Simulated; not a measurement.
# BAs: vibrational heat capacity

BAs (space group F4̄3m, No. 216), a = 4.732 Å. The phonons behind the curve were computed with LDA from the forces in 4 × 4 × 4 supercells with displaced atoms (a plane-wave cutoff of 420 eV and 12 × 12 × 12 k-points for the unit cell), at the computed lattice constants.

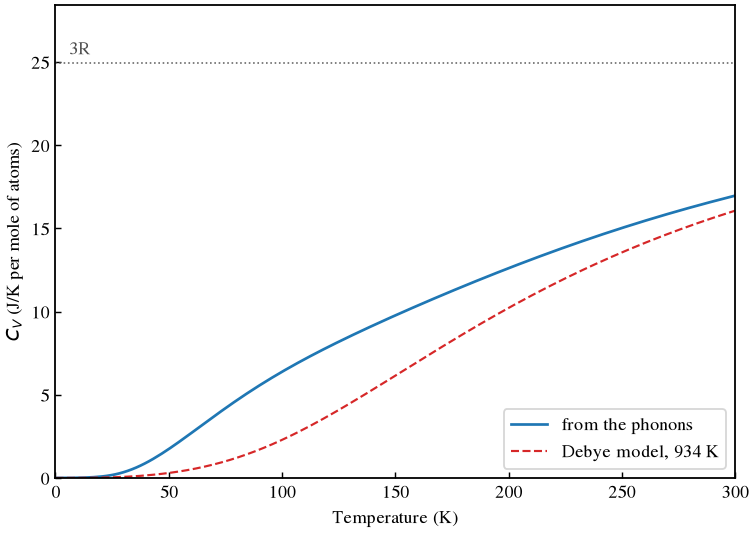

At 300 K the heat capacity is 17.0 J/K per mole of atoms, 68 % of the classical 3R = 24.9. Half of 3R is reached at 197 K. The highest phonon frequency is 741 cm⁻¹, which corresponds to 1066 K: far below that temperature the stiffest modes are hardly excited. The dashed line is a Debye model with 934 K, taken from the second moment of the spectrum. It departs most near 112 K, where it is 4.2 J/K lower than the sum over the computed modes. All of this is harmonic, at constant volume.

Measured cost: 24 min on 1 × NVIDIA GB200 (shared by up to 2 runs) with 18 threads of Arm Neoverse V2, shared host (finite-displacement phonons and thermal conductivity, LDA, BAs, 2 atoms in the unit cell, k-mesh 12×12×12, cutoff 420 eV, supercell 4×4×4, third-order supercell 4×4×4, dense mesh 23×23×23).
